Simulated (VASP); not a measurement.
# The band structure of SrTiO₃, by element

Tausonite (SrTiO₃), cubic, space group Pm3̄m (No. 221); a = 3.941 Å. Calculated in VASP with the TB-mBJ functional (7 × 7 × 7 k-points). The size of the dots shows how much of each state lies on each element, as shares of the weight projected on atoms.

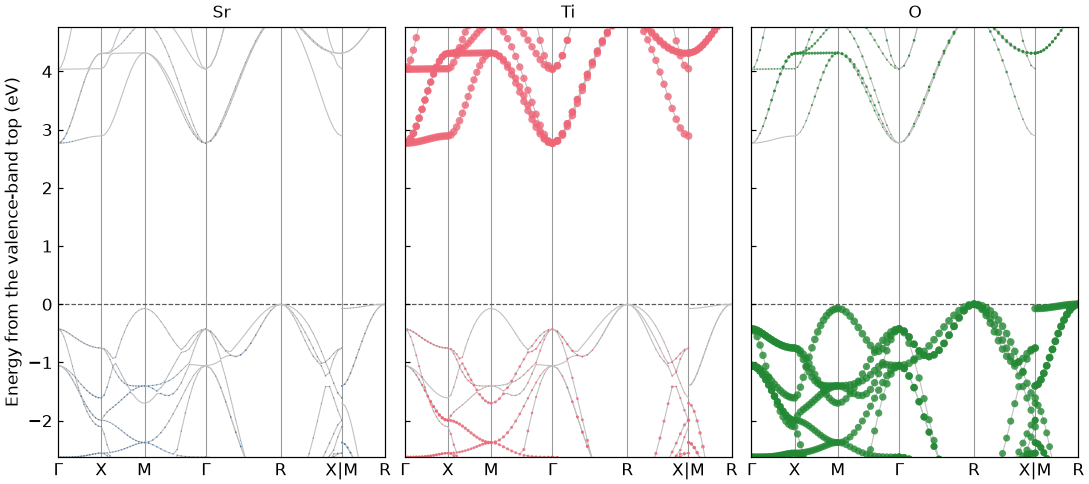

At the valence-band top, at R, nearly all of the weight lies on O. At the conduction-band bottom, at Γ, 98 % of the weight lies on Ti and 2 % on Sr. On the lines shown, the highest filled state is at R, the lowest empty one at Γ. That makes an indirect gap of 2.77 eV. Vertical transitions start at 3.19 eV, at Γ.

Cost of the run (VASP, SCF and bands, TB-mBJ, SrTiO3, 5 atoms, k-mesh 7×7×7, cutoff 520 eV): 51 s of wall time on 4 MPI ranks of Intel Xeon 6975P-C (Granite Rapids), shared host.
